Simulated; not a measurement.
# NaF: vibrational heat capacity

Villiaumite (NaF, space group Fm3̄m, No. 225); a = 4.629 Å. The phonons behind the curve were computed with PBEsol from the forces in 4 × 4 × 4 supercells with displaced atoms, at the computed lattice constants.

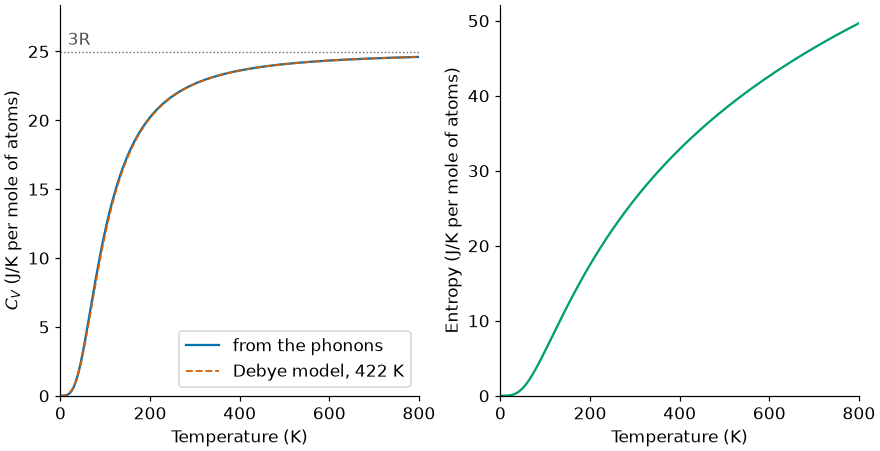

At 300 K the heat capacity is 22.7 J/K per mole of atoms, 91 % of the classical 3R = 24.9. It passes half of the classical value at 103 K. The highest phonon frequency is 401 cm⁻¹, which corresponds to 576 K: far below that temperature the stiffest modes are hardly excited. The dashed line is a Debye model with 422 K, taken from the second moment of the spectrum. It departs most near 80 K, where it is 0.3 J/K lower than the sum over the computed modes. The vibrational entropy at 300 K is 26.2 J/K per mole of atoms. All of this is harmonic, at constant volume.

Measured cost: 2.4 min on 1 × NVIDIA GB200 with 18 threads of Arm Neoverse V2, shared host (finite-displacement phonons and thermal conductivity, PBEsol, NaF, 2 atoms in the unit cell, k-mesh 8×8×8, cutoff 420 eV, supercell 4×4×4, third-order supercell 4×4×4, dense mesh 23×23×23).
